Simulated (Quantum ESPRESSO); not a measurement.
# Neighbours in ZrSiS, shell by shell

ZrSiS, tetragonal, space group P4/nmm (No. 129), with a = 3.495 Å and c = 7.986 Å. The picture shows the structure after relaxing cell and atoms with LDA in Quantum ESPRESSO.

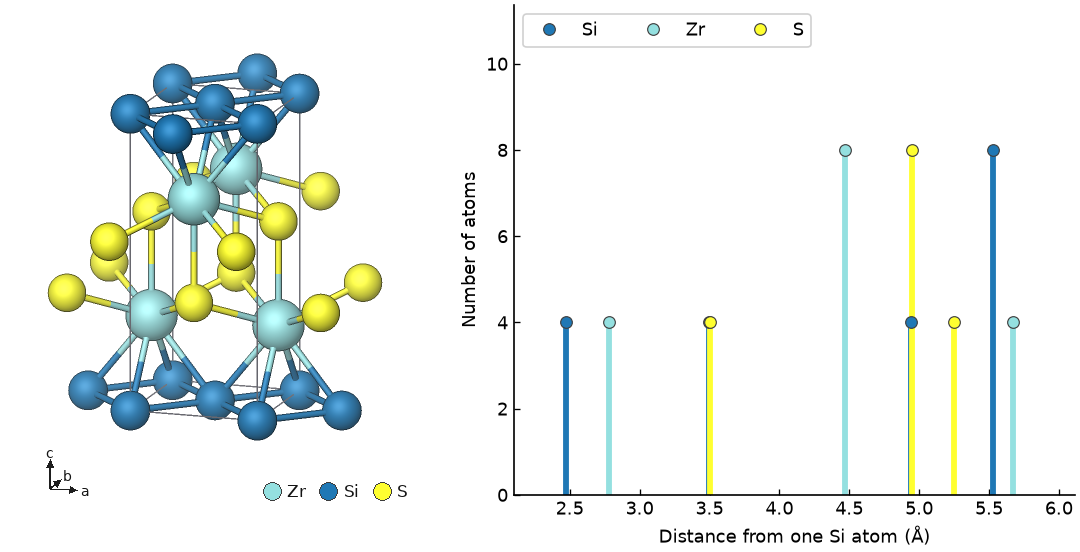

Counting outward from one Si, the atoms come in shells: 4 Si at 2.47 Å, 4 Zr at 2.78 Å, 4 Si at 3.49 Å and 4 S at 3.50 Å. A pair distribution function has its peaks at these distances, each broadened by the atoms' motion. The nearest atoms are Si themselves.

| distance (Å) | element | atoms |
| --- | --- | --- |
| 2.471 | Si | 4 |
| 2.781 | Zr | 4 |
| 3.495 | Si | 4 |
| 3.501 | S | 4 |
| 4.466 | Zr | 8 |
| 4.942 | Si | 4 |
| 4.947 | S | 8 |
| 5.252 | S | 4 |
| 5.526 | Si | 8 |
| 5.671 | Zr | 4 |

Measured cost: 2.1 min on 8 MPI ranks of Arm Neoverse V2, shared host (Quantum ESPRESSO's pw.x, cell relaxation, LDA, ZrSiS, 6 atoms, k-mesh 8×8×4, cutoff 952.4 eV).

[This study's Quantum ESPRESSO runs used version 7.5.]
